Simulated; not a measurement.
Single-point calculation, with input and output: Al$_{2}$O$_{3}$

The run: single-point calculation of Al$_{2}$O$_{3}$ (P-6m2, 5 atoms in the cell). Method and program: DFT r2SCAN, scalar-relativistic, plane waves, PAW, no spin polarisation.

The structure derives from a Materials Project entry.

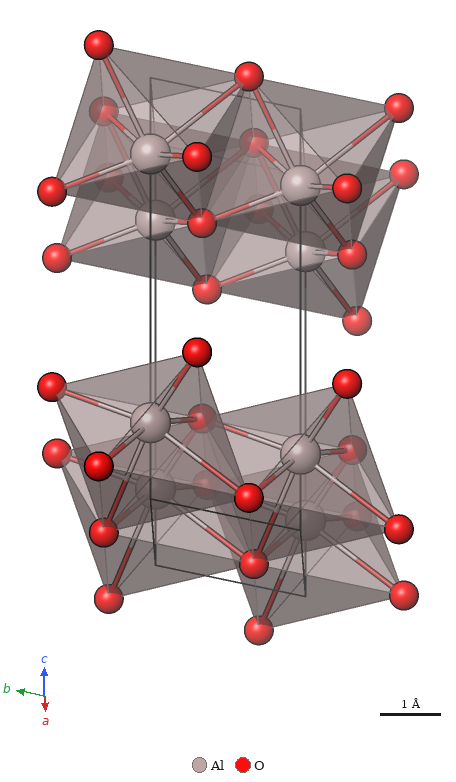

Fig. 1: The input geometry (polyhedral view of the cell of the calculation, seen at an oblique angle; polyhedra are completed across the faces of the cell). An atom can appear more than once, as a periodic image.

The input
```yaml
crystal:
  lattice:
    - [2.8556683654, 0.0, 0.0]
    - [-1.4278341827, 2.4730813492, 0.0]
    - [0.0, 0.0, 7.6612881545]
  atoms:
    - { symbol: Al, position: [0.0, 0.0, 0.1809441335] }
    - { symbol: Al, position: [0.0, 0.0, 0.8190558665] }
    - { symbol: O, position: [0.3333333333, 0.6666666667, 0.2680062644] }
    - { symbol: O, position: [0.6666666667, 0.3333333333, 0.0] }
    - { symbol: O, position: [0.3333333333, 0.6666666667, 0.7319937356] }
basis:
  ecutwfc: 500
kpoints:
  mp_grid: { grid: [12, 12, 4] }
hamiltonian:
  xc: r2scan
scf:
  occupations: { method: gaussian, width: 0.05 }
output:
  forces: true
  stress: true
  eigenvalues: true
  write_density: true
  write_potential: true
  elf: true
  volumetric_format: npy
```

Hardware: 1 thread of Intel Xeon @ 2.50GHz (Skylake/Cascade Lake), 189 GiB of memory available, shared host.

Command:
```bash
dft run input.yaml --threads 1 --pin off --max-ram 2560MiB --backend cpu --events-out ev --progress --plain --runs-dir out
```

The program's output
```
Engine: dft, x86_64-unknown-linux-gnu
Pseudopotentials: kind: paw
Pseudopotential: Al, paw, valence charge 3, recommended cutoff 500 eV (meta_gga), Al.paw
Pseudopotential: O, paw, valence charge 6, recommended cutoff 500 eV (meta_gga), O.paw
Functional definition: r2SCAN
  parameter k0 = 0.174
  parameter k1 = 0.065
  parameter a1 = 4.9479
  exchange = r2scan_x(k0 = k0, k1 = k1, a1 = a1)
  correlation = r2scan_c
Crystal: 5 atoms, lattice volume = 54.106 Å³
Basis set: ecut = 500 eV, 1359 PW (Γ), exchange–correlation on 96×96×240 points (64 copies of the dense FFT grid, shifted against one another)
Bands: 17, of which v1, the nominal top of the filled ones, is band 12 counted from 1 (11 counted from 0)
Symmetry: 12 space group operations
Space group: P-6m2 (ITA 187), of the structure as read, at distance tolerance 3.8e-5 Å
k-points: 57 of 576 (time reversal used)
Non-local potential: Al, projectors of the file, l = 0: 2, l = 1: 2, l = 2: 1
Non-local potential: O, projectors of the file, l = 0: 2, l = 1: 2, l = 2: 1
PAW form: soft (Blöchl's): semilocal exchange-correlation on the pseudo side does not see the compensation charge
PAW frozen core: Al, regenerated for the run's functional (the file was generated under x = pbe(κ = 0.804, μ = 0.2195149727645171), c = pbe(β = 0.06672455060314922))
PAW frozen core: O, regenerated for the run's functional (the file was generated under x = pbe(κ = 0.804, μ = 0.2195149727645171), c = pbe(β = 0.06672455060314922))
PAW one-centre angular grid: Al, 302 points (default); XC on 160 Gauss nodes
PAW one-centre angular grid: O, 302 points (default); XC on 160 Gauss nodes
Initial density: superposition of atomic densities (neutral atoms: chi_scale 0, normalization atom), corrected by the library's trained network
Initial wavefunctions: pseudopotential atomic-orbital guess
Functional: x = r2scan, c = r2scan; τ floored in thin density (d = 2e-4 eV/Å³)
SCF iter   1: F=—  HF=-2793.811707 eV  |F-HF|=—  |Δ(HF+E_count)|=         —  Δρ=8.66e-3  dr2=5.75e-2  dr2_τ=3.18e-1  ethr=1.77e-3  ⟨swp⟩=6.8  Hψ=6309  notcnv=0
preconditioner: auto → none  [insulator: Δε(μ)=5.674 eV  Ē_g=17.737 eV  σ=0.050 eV  W_gap=1.00  n_scr=4 (ndim 8)  ℏωp=24.7 eV  f_vac=0.149  D(μ)=0.00/eV (n_scr^D=0)  ε∞_Penn≈2.9]
SCF iter   2: F=—  HF=-2794.045596 eV  |F-HF|=—  |Δ(HF+E_count)|=   2.34e-1  Δρ=6.22e-3  dr2=1.07e-2  dr2_τ=1.90e-3  ethr=2.40e-4  ⟨swp⟩=3.1  Hψ=2543  notcnv=0  defer=57
SCF iter   3: F=—  HF=-2794.045106 eV  |F-HF|=—  |Δ(HF+E_count)|=   4.90e-4  Δρ=3.02e-3  dr2=3.06e-3  dr2_τ=4.50e-4  ethr=4.45e-5  ⟨swp⟩=2.6  Hψ=1794  notcnv=0  defer=57
SCF iter   4: F=—  HF=-2794.044697 eV  |F-HF|=—  |Δ(HF+E_count)|=   4.09e-4  Δρ=9.23e-4  dr2=3.64e-4  dr2_τ=7.13e-5  ethr=1.28e-5  ⟨swp⟩=2.3  Hψ=1578  notcnv=0  defer=57
SCF iter   5: F=—  HF=-2794.044632 eV  |F-HF|=—  |Δ(HF+E_count)|=   6.44e-5  Δρ=1.76e-4  dr2=6.42e-6  dr2_τ=1.22e-6  ethr=1.52e-6  ⟨swp⟩=2.3  Hψ=1490  notcnv=0  defer=57
SCF iter   6: F=—  HF=-2794.044633 eV  |F-HF|=—  |Δ(HF+E_count)|=   5.58e-7  Δρ=5.88e-5  dr2=1.55e-6  dr2_τ=1.47e-7  ethr=2.68e-8  ⟨swp⟩=2.4  Hψ=1789  notcnv=0  defer=57
SCF iter   7: F=—  HF=-2794.044633 eV  |F-HF|=—  |Δ(HF+E_count)|=   2.05e-7  Δρ=1.68e-5  dr2=1.07e-7  dr2_τ=5.68e-9  ethr=6.45e-9  ⟨swp⟩=2.2  Hψ=1437  notcnv=0  defer=57
SCF iter   8: F=-2794.044633 eV  HF=-2794.044633 eV  |F-HF|=1.13e-8  |Δ(HF+E_count)|=   3.79e-8  Δρ=5.77e-6  dr2=1.69e-8  dr2_τ=1.25e-9  ethr=4.17e-10  ⟨swp⟩=15.5  Hψ=7967  notcnv=0
SCF 1 converged in 8 iterations: F = -2794.044633 eV  dr2 = 1.69e-8
  greatest PAW one-centre occupation: 0.869 electrons in one spin orbital (limit 2), on the O atom at site 2 (counted from 0), in its partial waves of l = 0
SCF converged after 8 iterations
Free energy (F): -2794.044633 eV
Harris-Foulkes:  -2794.044633 eV  (|F-HF|=1.13e-8)
Internal energy: -2794.044633 eV  (E = F + TS)
E sigma→0 (E₀):  -2794.044633 eV
Fermi energy:    6.840779 eV
--- Per-component energies (eV) ---
  E_band       = -61.726880
  E_kinetic    = 592.816443
  E_local      = -1560.578695  (includes V_loc(G=0)·N_el)
  E_nonlocal   = 159.782655
  E_hartree    = 615.226334
  E_xc         = -299.432041
  E_vxc        = -388.345111  (∫ρ·V_xc dr)
  E_paw        = -1428.041522  (= ΣΔE_a)
  E_vpaw       = -119.974389  (= ΣTr[D̂ρ^β])
  E_aug_tail   = 0.003123  (compensation charges beyond the density's cutoff)
  E_vtau       = 24.114328  (kinetic-family band-sum trace: ∫τ·v_τ [+ j·A + Jᵃ·Aᵃ] dr)
  E_ewald      = -873.604892
  E_core_change = -0.216039  (= ΣΔE_core)
  E_smearing   = -0.000000  (= −TS)
  E_closure    = -0.000000  (closes the sum)
  Σ components = -2794.044633   (vs F -2794.044633, Δ=0.00e0)
--- Forces (eV/Å), atoms counted from 1 ---
  atom   1  Al    -0.00000000     0.00000000    -0.00013490
  atom   2  Al    -0.00000000     0.00000000     0.00013490
  atom   3  O      0.00000000    -0.00000000     0.00019128
  atom   4  O     -0.00000000     0.00000000     0.00000000
  atom   5  O      0.00000000    -0.00000000    -0.00019128
  max |Σ_I F_I| component: 4.44e-16 eV/Å
--- Stress (GPa, compression-positive) ---
       -0.000169       0.000000       0.000000
        0.000000      -0.000169       0.000000
        0.000000       0.000000      -0.000010
  P = ⅓ Tr σ = -0.0001 GPa (-0.001 kbar)
--- Band table (eV; the first three rows and the last of 57) ---
  k-point 0: bands = ["-15.9637", "-14.8406", "-13.6945", "-1.2094", "1.5490", "2.3312", "2.3312", "2.6114", "2.6114", "3.3314", "3.3314", "3.8357", "9.6719", "12.5156", "13.4440", "15.8027", "19.2706"]
  k-point 1: bands = ["-15.9601", "-14.8516", "-13.6859", "-1.2593", "1.7331", "2.3340", "2.3340", "2.6073", "2.6073", "3.3328", "3.3328", "3.6473", "9.8747", "12.3022", "13.3388", "16.1017", "19.3187"]
  k-point 2: bands = ["-15.9565", "-14.8623", "-13.6775", "-1.3062", "1.9508", "2.3368", "2.3368", "2.6032", "2.6032", "3.3341", "3.3341", "3.4246", "10.1132", "12.0366", "13.2770", "16.3867", "19.4180"]
  k-point 56: bands = ["-13.7159", "-13.6409", "-13.6232", "-1.6834", "-1.3442", "-0.3846", "-0.1458", "0.0095", "1.0133", "2.4955", "2.6430", "3.9371", "14.7410", "14.8815", "15.9107", "17.0448", "17.7661"]
```

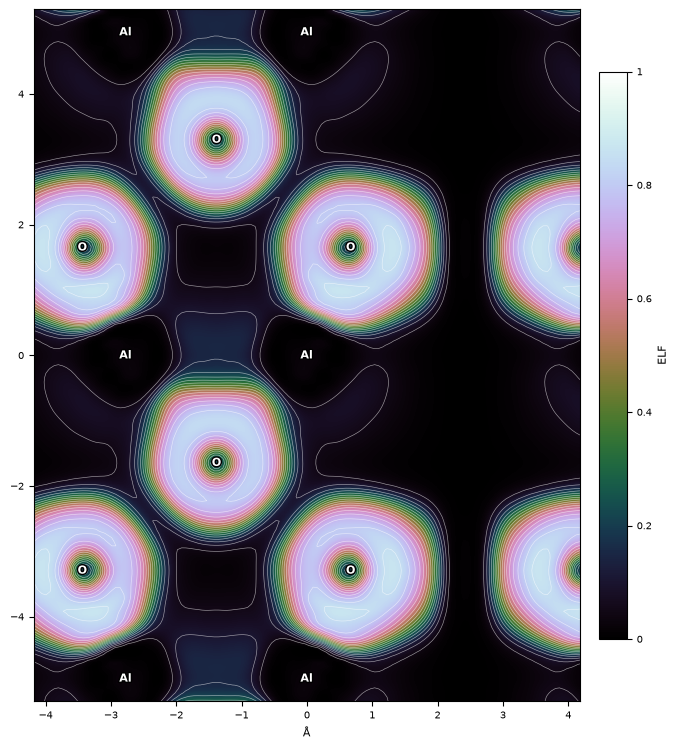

Fig. 2: ELF on the (110) plane of the conventional cell. The section cuts through Al and O sites. Al–O (1.78 Å): the ELF is about 0.85 at the midpoint. Core electrons are frozen (PAW), so the fields are smoothed inside the atomic spheres.

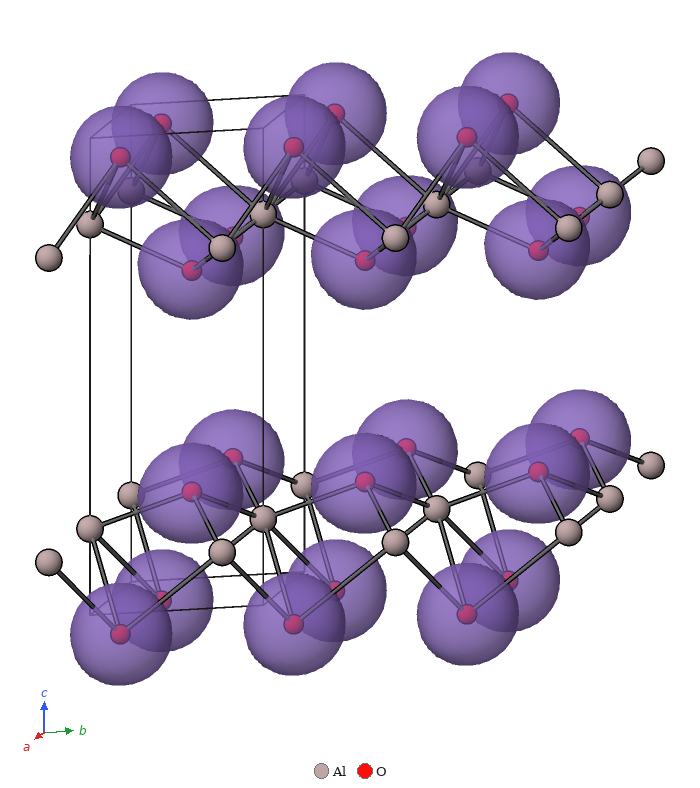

Fig. 3: Isosurface of the valence charge density (pseudo) at 0.8 e/Å³ (purple), seen slightly off an axis. Sticks mark near contacts. The outline is the cell set on symmetry axes. At this value the density breaks into separate islands; it holds about 65 % of the electrons treated as valence. It is pinched off along the Al–O (1.78 Å) contacts. On the grid the lowest density along these lines, outside the cores, is 0.61 e/Å³ (Al–O, 1.78 Å).

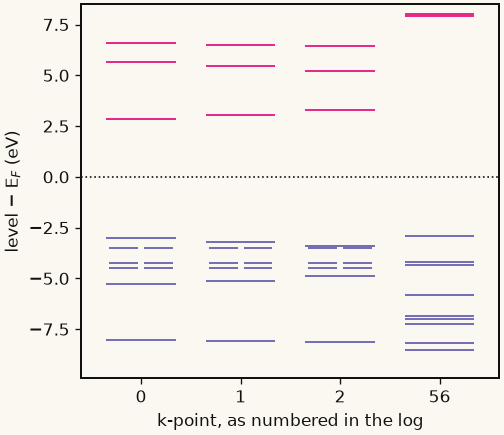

Fig. 4: Kohn–Sham levels near the Fermi level (dotted) at the few k-points that the log prints; levels within 0.02 eV of each other stand side by side. Among these points the highest filled and lowest empty levels are 5.73 eV apart; the gap on the full mesh, 5.66 eV, has an edge at a point that isn't printed.

Summary

- outcome: converged
- space group (tolerance 0.01 Å): P-6m2 (187)
- electrons treated: 24
- free energy: −2794.0446 eV
- Fermi energy: 6.841 eV
- gap on the k-point mesh: 5.66 eV
- pressure: 0.00 GPa
- largest force (length of the vector): under 0.001 eV/Å
- wall time: 30 s
- peak memory: 0.51 GiB
